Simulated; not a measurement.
# Optical spectrum of Ba2HN, level by level

Settings are changed, step by step, from a base run on Ba2HN.

Calculated with an electronic-structure code; DFT, PBE, plane-wave PAW, default files, scalar-relativistic, independent-particle optical response without local fields.

### Step 1. Set-up

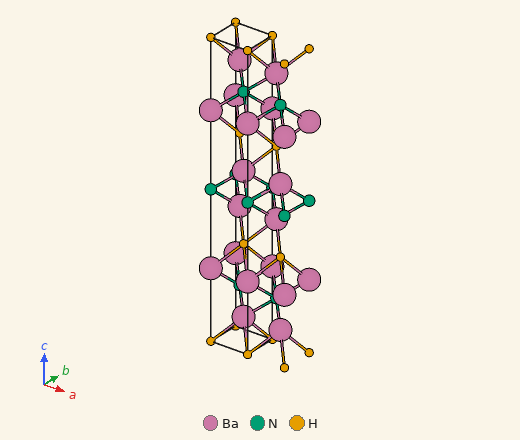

The cell as given, slightly off an axis (barium pink, nitrogen teal, hydrogen orange). 2×1×1 cells are drawn. This picture shows the conventional cell, with its axes. Bonds to atoms that aren't drawn are left out. Some periodic images of atoms are drawn too.

Coordinates:

```
Ba N H
1.0
     2.01300    1.16221    6.83100
    -2.01300    1.16221    6.83100
     0.00000   -2.32441    6.83100
Ba N H
2 1 1
Direct
  0.75996 0.75996 0.75996
  0.24004 0.24004 0.24004
  0.50000 0.50000 0.50000
  0.00000 0.00000 0.00000
```

### Step 2. Spectrum

With the density converged, the vertical transitions are summed over the zone.

The input, input.yaml:

```yaml
crystal:
  lattice:
    - [2.013, 1.1622060919, 6.831]
    - [-2.013, 1.1622060919, 6.831]
    - [0.0, -2.3244121838, 6.831]
  atoms:
    - { symbol: Ba, position: [0.75996, 0.75996, 0.75996] }
    - { symbol: Ba, position: [0.24004, 0.24004, 0.24004] }
    - { symbol: "N", position: [0.5, 0.5, 0.5] }
    - { symbol: H, position: [0.0, 0.0, 0.0] }
kpoints:
  mp_grid: { grid: [7, 7, 7] }
scf:
  occupations: { method: fixed }
hamiltonian:
  xc: pbe
  pseudopotentials: { kind: paw }
output:
  optics:
    e_range: [0, 22]
    de: 0.05
    sigma: 0.1
    nscf_kmesh: { grid: [10, 10, 10] }
    bands: { spectra_wanted_up_to: 22 }
```

On the command line:

```
> dft run input.yaml --threads 4 --pin off --max-ram 8192MiB --backend cpu --events-out ev --progress --plain --runs-dir out
```

Numbers of over 12 decimals in the logs are rounded to 6 here.

The program printed:

```text
[...]
Crystal: 4 atoms, lattice volume = 95.888 Å³
Basis set: ecut = 420 eV, 1895 PW (Γ), FFT grids on a1−a3, a2−a3, a3
Bands: 17, of which v1, the nominal top of the filled ones, is band 13 counted from 1 (12 counted from 0)
[...]
Space group: R-3m (ITA 166), of the structure as read, at distance tolerance 4.6e-5 Å
k-points: 44 of 343
[...]
preconditioner: auto → Resta (q_TF=auto, 2.195 Å⁻¹)  ε∞=3.7  [insulator: Δε(μ)=1.212 eV  Ē_g=10.911 eV  n_scr=22 (ndim 8)  ℏωp=17.8 eV  f_vac=0.000  ε∞_Penn≈3.7]
[...]
SCF 1 converged in 10 iterations: F = -12300.989849 eV  dr2 = 4.31e-13
[...]
SCF converged after 10 iterations
Free energy (F): -12300.989849 eV
[...]
Fermi energy:    7.741249 eV
[...]
(head of the table of spectra)
# eps_inf(xx yy zz) = 7.236093 7.236093 7.247227
# eps_inf_bands = all
# eps_inf_summed_bands(xx yy zz) = 7.211564 7.211564 7.221561
# eps_inf_completed(xx yy zz) = 7.236093 7.236093 7.247227
# k_sum = mesh_cells
# eps2_relative_error = 0.0017
# eps_inf_relative_error = 0.0037
# f_sum_n_eff(xx yy zz) = 23.656508 23.656508 23.603684 of n_electrons = 26.000000
# f_sum_n_eff_momentum_only(xx yy zz) = 21.404033 21.404033 21.347829
# n_bands = 59
# n_bands_set_by = photon_energy
# valid_up_to_ev = 22.425279
# evaluated_top_ev = 52.100000
# all_electron_strengths = true
# band_completion = completed
# lanczos_steps = 14
# wanted_up_to_ev = 22.000000
# change_inside_cells = 0.0001 (estimated)
```

Wall time 50 s (4 threads of Arm Neoverse V2, shared host); peak memory 2.2 GiB.

Numbers from this step:

| Quantity | Value |
| --- | --- |
| electronic dielectric constant ε∞, mean over x, y and z (by symmetry where fewer were run) | 7.240 |
| absorption onset, first axis (α over 10⁴ cm⁻¹, or the direct gap if that lies higher) | 1.386 eV |
| main peak of Im epsilon, first axis | 3.108 eV |
| photocurrent from vertical transitions in a film 500 nm thick on a perfect mirror (two passes), AM1.5G, no front reflection, all carriers collected | 32.49 mA/cm² |
| least direct gap on the mesh | 1.378 eV |
| bands summed | 59 |
| spectra valid up to | 22.43 eV |
| program's estimate of the k-sum error in Im epsilon | 0.17 % |
| electrons in the f-sum | 23.66 |

The Im ε has structure finer than the step of the table below, so its rows give means over 2 eV, whole bins alone (the curve runs from 0 to 22 eV). Peaks (eV: height): E ∥ x or y 2.4: 7.44, 3.1: 7.67, 3.9: 6.28, 4.8: 6.94, 13.8: 3.26, 15.1: 2.73; E ∥ z 2.4: 13.9, 3.2: 7.99, 6.8: 5.86, 14.3: 3.67.

The Im ε by photon energy; means over each step:

| photon energy (eV) | E ∥ x or y | E ∥ z |
| --- | --- | --- |
| 2 | 3.82 | 4.52 |
| 4 | 5.74 | 4.03 |
| 6 | 4.10 | 5.05 |
| 8 | 2.53 | 2.78 |
| 10 | 1.28 | 0.931 |
| 12 | 0.648 | 0.516 |
| 14 | 2.13 | 2.18 |
| 16 | 2.29 | 2.23 |
| 18 | 2.00 | 2.29 |
| 20 | 1.47 | 1.51 |

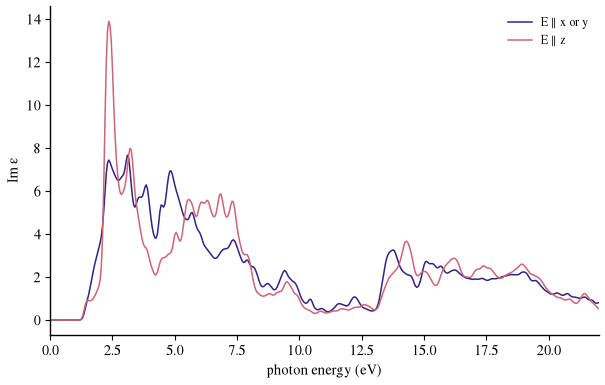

Im ε, plotted against photon energy.

### Step 3. Sum at the mesh points, 9×9×9

How good is the plain sum over mesh points?

Changes to input.yaml since step 2:

```diff
@@ -22,3 +22,4 @@
     sigma: 0.1
-    nscf_kmesh: { grid: [10, 10, 10] }
+    nscf_kmesh: { grid: [9, 9, 9] }
+    kdotp_interpolation: "off"
     bands: { spectra_wanted_up_to: 22 }
```

The program printed:

```text
[...]
Crystal: 4 atoms, lattice volume = 95.888 Å³
Basis set: ecut = 420 eV, 1895 PW (Γ), FFT grids on a1−a3, a2−a3, a3
Bands: 17, of which v1, the nominal top of the filled ones, is band 13 counted from 1 (12 counted from 0)
[...]
k-points: 44 of 343
[...]
SCF 1 converged in 10 iterations: F = -12300.989849 eV  dr2 = 4.31e-13
[...]
SCF converged after 10 iterations
Free energy (F): -12300.989849 eV
[...]
Fermi energy:    7.741249 eV
[...]
(head of the table of spectra)
# eps_inf(xx yy zz) = 7.235671 7.235671 7.247071
# eps_inf_bands = all
# eps_inf_summed_bands(xx yy zz) = 7.211152 7.211152 7.221411
# eps_inf_completed(xx yy zz) = 7.235671 7.235671 7.247071
# k_sum = mesh_points (output.optics.kdotp_interpolation: off)
# eps_inf_relative_error = 0.0027
# f_sum_n_eff(xx yy zz) = 23.655957 23.655957 23.603470 of n_electrons = 26.000000
# f_sum_n_eff_momentum_only(xx yy zz) = 21.406351 21.406351 21.347366
# n_bands = 59
# n_bands_set_by = photon_energy
# valid_up_to_ev = 22.774413
# evaluated_top_ev = 51.900000
# all_electron_strengths = true
# band_completion = completed
# lanczos_steps = 13
# wanted_up_to_ev = 22.000000
```

The job ended after 14 s (4 threads; peak memory 0.65 GiB).

Read-outs, printed or worked out from the files:

| Property | Result |
| --- | --- |
| electronic dielectric constant ε∞, mean over x, y and z (by symmetry where fewer were run) | 7.239 |
| least direct gap on the mesh | 1.354 eV |
| spectra valid up to | 22.77 eV |

The sum runs over mesh points 0.20 Å⁻¹ apart with no interpolation, so peaks are partly noise of the mesh and static values carry its error.

The Im ε, E ∥ x or y has structure finer than the step of the table below, so its rows give means over 1 eV, whole bins alone (the curve runs from 0 to 22 eV). Peaks (eV: height): base run 2.4: 7.44, 3.1: 7.67, 3.9: 6.28, 4.8: 6.94, 13.8: 3.26, 15.1: 2.73; sum at the mesh points, 9×9×9 2.2: 7.58, 3.1: 8.04, 3.8: 7.14, 4.9: 7.02, 5.7: 5.79, 7.5: 4.02, 13.8: 3.57.

The runs together, line E ∥ x or y. Table of Im ε, E ∥ x or y by photon energy; means over each step:

| photon energy (eV) | base run | sum at the mesh points, 9×9×9 |
| --- | --- | --- |
| 1 | 0.107 | 0.0952 |
| 2 | 4.20 | 4.18 |
| 3 | 6.54 | 6.56 |
| 4 | 5.15 | 5.14 |
| 5 | 5.77 | 5.77 |
| 6 | 4.02 | 4.06 |
| 7 | 3.28 | 3.24 |
| 8 | 2.51 | 2.51 |
| 9 | 1.74 | 1.77 |
| 10 | 1.34 | 1.34 |
| 11 | 0.516 | 0.506 |
| 12 | 0.811 | 0.820 |
| 13 | 0.955 | 0.959 |
| 14 | 2.63 | 2.63 |
| 15 | 2.23 | 2.21 |
| 16 | 2.30 | 2.30 |
| 17 | 1.93 | 1.96 |
| 18 | 1.98 | 1.98 |
| 19 | 2.06 | 2.05 |
| 20 | 1.37 | 1.36 |
| 21 | 1.10 | 1.11 |

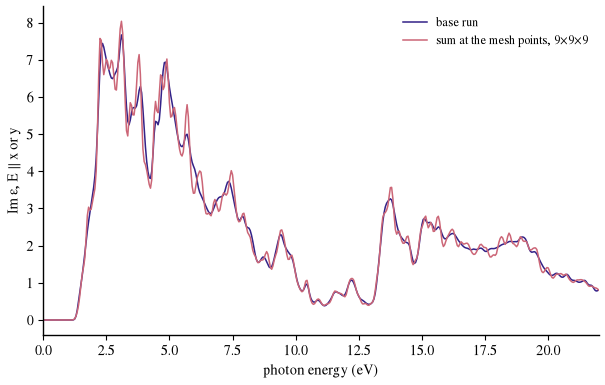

Im ε, E ∥ x or y against photon energy.

ε∞ stays at 7.24 and the least direct gap goes from 1.38 to 1.35 eV, in 27 % of the base run's time.

### Step 4. Norm-conserving files

Norm-conserving potentials need a higher cutoff and treat the core region otherwise than PAW, so they check the potentials.

This step: DFT, PBE, plane waves, norm-conserving files, scalar-relativistic, independent-particle optical response without local fields.

Changes to input.yaml since step 3:

```diff
@@ -16,3 +16,3 @@
   xc: pbe
-  pseudopotentials: { kind: paw }
+  pseudopotentials: { kind: nc }
 output:
@@ -22,4 +22,3 @@
     sigma: 0.1
-    nscf_kmesh: { grid: [9, 9, 9] }
-    kdotp_interpolation: "off"
+    nscf_kmesh: { grid: [10, 10, 10] }
     bands: { spectra_wanted_up_to: 22 }
```

The program printed:

```text
[...]
Crystal: 4 atoms, lattice volume = 95.888 Å³
Basis set: ecut = 1240 eV, 9465 PW (Γ), FFT grids on a1−a3, a2−a3, a3
Bands: 17, of which v1, the nominal top of the filled ones, is band 13 counted from 1 (12 counted from 0)
[...]
k-points: 44 of 343
[...]
SCF 1 converged in 8 iterations: F = -1835.497054 eV  dr2 = 7.69e-8
[...]
SCF converged after 8 iterations
Free energy (F): -1835.497054 eV
[...]
Fermi energy:    7.802341 eV
[...]
(head of the table of spectra)
# eps_inf(xx yy zz) = 7.245125 7.245125 7.263676
# eps_inf_bands = all
# eps_inf_summed_bands(xx yy zz) = 7.221037 7.221037 7.238346
# eps_inf_completed(xx yy zz) = 7.245125 7.245125 7.263676
# k_sum = mesh_cells
# eps2_relative_error = 0.0017
# eps_inf_relative_error = 0.0037
# f_sum_n_eff(xx yy zz) = 24.139649 24.139649 24.079577 of n_electrons = 26.000000
# f_sum_n_eff_momentum_only(xx yy zz) = 21.850158 21.850158 21.797182
# n_bands = 59
# n_bands_set_by = photon_energy
# valid_up_to_ev = 22.426462
# evaluated_top_ev = 52.100000
# band_completion = completed
# lanczos_steps = 24
# wanted_up_to_ev = 22.000000
# change_inside_cells = 0.0001 (estimated)
```

It took 2.7 min on 4 threads; peak memory 3.7 GiB.

Read-outs, printed or worked out from the files:

* electronic dielectric constant ε∞, mean over x, y and z (by symmetry where fewer were run): 7.251
* absorption onset, first axis (α over 10⁴ cm⁻¹, or the direct gap if that lies higher): 1.387 eV
* main peak of Im epsilon, first axis: 3.110 eV
* photocurrent from vertical transitions in a film 500 nm thick on a perfect mirror (two passes), AM1.5G, no front reflection, all carriers collected: 32.43 mA/cm²
* least direct gap on the mesh: 1.379 eV
* spectra valid up to: 22.43 eV
* electrons in the f-sum: 24.14

The Im ε, E ∥ x or y has structure finer than the step of the table below, so its rows give means over 1 eV, whole bins alone (the curve runs from 0 to 22 eV). Peaks (eV: height): base run 2.4: 7.44, 3.1: 7.67, 3.9: 6.28, 4.8: 6.94, 13.8: 3.26, 15.1: 2.73; norm-conserving files 2.4: 7.41, 3.1: 7.66, 3.9: 6.29, 4.8: 6.95, 13.8: 3.32, 15.1: 2.77.

The runs together, line E ∥ x or y. The Im ε, E ∥ x or y by photon energy; means over each step:

| photon energy (eV) | base run | norm-conserving files |
| --- | --- | --- |
| 1 | 0.107 | 0.105 |
| 2 | 4.20 | 4.16 |
| 3 | 6.54 | 6.53 |
| 4 | 5.15 | 5.15 |
| 5 | 5.77 | 5.78 |
| 6 | 4.02 | 4.04 |
| 7 | 3.28 | 3.30 |
| 8 | 2.51 | 2.55 |
| 9 | 1.74 | 1.77 |
| 10 | 1.34 | 1.27 |
| 11 | 0.516 | 0.504 |
| 12 | 0.811 | 0.821 |
| 13 | 0.955 | 0.952 |
| 14 | 2.63 | 2.68 |
| 15 | 2.23 | 2.26 |
| 16 | 2.30 | 2.35 |
| 17 | 1.93 | 1.98 |
| 18 | 1.98 | 2.04 |
| 19 | 2.06 | 2.13 |
| 20 | 1.37 | 1.43 |
| 21 | 1.10 | 1.16 |

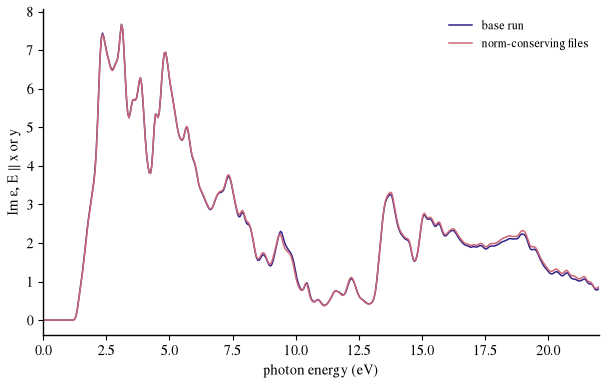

Im ε, E ∥ x or y against photon energy.

ε∞ hardly moves (7.240 to 7.251), the least direct gap stays at 1.38 eV, the onset stays at 1.39 eV and the main peak stays at 3.11 eV, at 3.3 times the base run's time.

### Step 5. All-electron LAPW

The same functional with all electrons and no frozen core.

This step: DFT, PBE, all-electron LAPW, scalar-relativistic, independent-particle optical response without local fields.

Changes to input.yaml since step 4:

```diff
@@ -16,3 +16,3 @@
   xc: pbe
-  pseudopotentials: { kind: nc }
+  pseudopotentials: { kind: all_electron, lapw: {} }
 output:
```

The program printed:

```text
[...]
Crystal: 4 atoms, lattice volume = 95.888 Å³
Basis set: ecut = 221.423078 eV, 707 PW (Γ), FFT grids on a1−a3, a2−a3, a3, exchange–correlation at level 2
Bands: 38, of which v1, the nominal top of the filled ones, is band 31 counted from 1 (30 counted from 0)
[...]
k-points: 44 of 343
[...]
SCF 1 converged in 14 iterations: F = -444252.611739 eV  dr2 = 3.51e-12
[...]
SCF converged after 14 iterations
Free energy (F): -444252.611739 eV
[...]
Fermi energy:    10.169470 eV
[...]
(head of the table of spectra)
# eps_inf(xx yy zz) = 7.246846 7.246846 7.256452
# eps_inf_bands = summed_not_served
# eps_inf_summed_bands(xx yy zz) = 7.246846 7.246846 7.256452
# eps_inf_relative_error = 0.0023
# f_sum_n_eff(xx yy zz) = 42.828076 42.828076 42.845015 of n_electrons = 62.000000
# n_bands = 86
# n_bands_set_by = photon_energy
# valid_up_to_ev = 26.559057
# evaluated_top_ev = 266.750000
```

The job ended after 69 s (4 threads; peak memory 0.94 GiB; 4.5 min of CPU time).

Numbers from this step:

```
electronic dielectric constant ε∞, mean over x, y and z (by symmetry where fewer were run) : 7.250
least direct gap on the mesh                                                               : 1.378 eV
bands summed                                                                               : 86
spectra valid up to                                                                        : 26.56 eV
electrons in the f-sum                                                                     : 42.83
```

The sum runs over mesh points 0.18 Å⁻¹ apart with no interpolation, so peaks are partly noise of the mesh and static values carry its error.

The Im ε, E ∥ x or y has structure finer than the step of the table below, so its rows give means over 1 eV, whole bins alone (the curve runs from 0 to 22 eV). Peaks (eV: height): base run 2.4: 7.44, 3.1: 7.67, 3.9: 6.28, 4.8: 6.94, 13.8: 3.26, 15.1: 2.73; all-electron LAPW 2.3: 7.88, 2.6: 7.26, 3.0: 8.10, 3.5: 6.70, 3.9: 6.81, 4.8: 7.28, 7.3: 3.76.

The runs together, line E ∥ x or y. Im ε, E ∥ x or y against photon energy; means over each step:

| photon energy (eV) | base run | all-electron LAPW |
| --- | --- | --- |
| 1 | 0.107 | 0.102 |
| 2 | 4.20 | 4.17 |
| 3 | 6.54 | 6.54 |
| 4 | 5.15 | 5.14 |
| 5 | 5.77 | 5.84 |
| 6 | 4.02 | 3.99 |
| 7 | 3.28 | 3.30 |
| 8 | 2.51 | 2.52 |
| 9 | 1.74 | 1.71 |
| 10 | 1.34 | 1.34 |
| 11 | 0.516 | 0.522 |
| 12 | 0.811 | 0.806 |
| 13 | 0.955 | 0.946 |
| 14 | 2.63 | 2.65 |
| 15 | 2.23 | 2.22 |
| 16 | 2.30 | 2.30 |
| 17 | 1.93 | 1.94 |
| 18 | 1.98 | 1.98 |
| 19 | 2.06 | 2.05 |
| 20 | 1.37 | 1.37 |
| 21 | 1.10 | 1.11 |

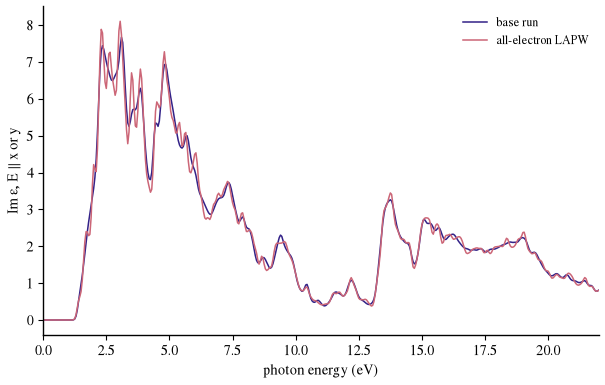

Im ε, E ∥ x or y, plotted against photon energy.

ε∞ hardly moves (7.240 to 7.250) and the least direct gap stays at 1.38 eV, at 1.4 times the base run's time. This run lacks the estimate for the higher bands; the summed bands alone gave 7.21 in the other. Part of this change is the error of a sum at mesh points without interpolation, not the method.

### Step 6. Runs side by side

Times are for 4 threads of Arm Neoverse V2, shared host. The runs compared:

| no. | run | least direct gap on the mesh (eV) | electronic dielectric constant ε∞, mean over x, y and z (by symmetry where fewer were run) | time | memory (GiB) |
| --- | --- | --- | --- | --- | --- |
| 1 | spectrum | 1.378 | 7.240 | 50 s | 2.2 |
| 2 | sum at the mesh points, 9×9×9 (k not converged) | 1.354 | 7.239 | 14 s | 0.65 |
| 3 | norm-conserving files | 1.379 | 7.251 | 2.7 min | 3.7 |
| 4 | all-electron LAPW (k not converged) | 1.378 | 7.250 | 69 s | 0.94 |

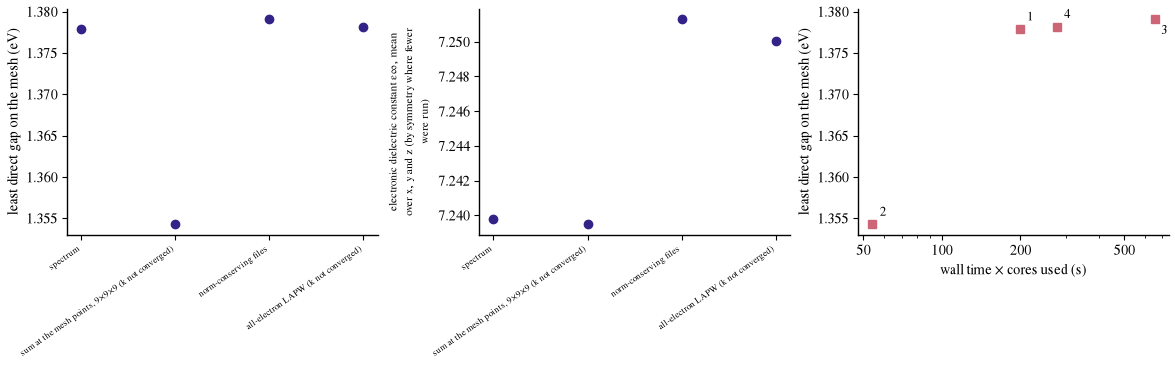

The series as plots; the last panel sets the first result against cost, with the runs numbered as in the table.

### Step 7. Outcome

| Property | Result |
| --- | --- |
| electronic dielectric constant ε∞, mean over x, y and z (by symmetry where fewer were run) (independent particles) | 7.24 |
| absorption onset, first axis (α over 10⁴ cm⁻¹, or the direct gap if that lies higher) | 1.39 eV |
| main peak of Im epsilon, first axis | 3.11 eV |
| photocurrent from vertical transitions in a film 500 nm thick on a perfect mirror (two passes), AM1.5G, no front reflection, all carriers collected | 32.5 mA/cm² |

What this shows: ε∞ changes by under 1 % in “all-electron LAPW”, “norm-conserving files” and “sum at the mesh points, 9×9×9”. Absorption passes 10⁴ cm⁻¹ from the direct gap on, 1.38 eV, in the infrared, so it absorbs across the visible. Across the runs of step 6 the least direct gap on the mesh runs from 1.354 eV (sum at the mesh points, 9×9×9 (k not converged)) to 1.379 eV (norm-conserving files), while the wall time spans a factor of 12. Excitons and phonon-assisted transitions are missing, and so are local fields; PBE gaps are as a rule too small, which pulls the onset down and ε∞ up. In the base run ε includes the program's bounded estimate of what the bands above those summed add. Spin-orbit coupling is left out although heavy atoms are present.

[Logs are printed without paths, hosts, clocks, repeated set-up lines and the standing remarks that a program may print on its own settings, such as how far it seeks lower states.]

[Hosts, paths, dates, database ids (printed as entryN), source tags and the programs' standing remarks are cut or masked in the printed files.]
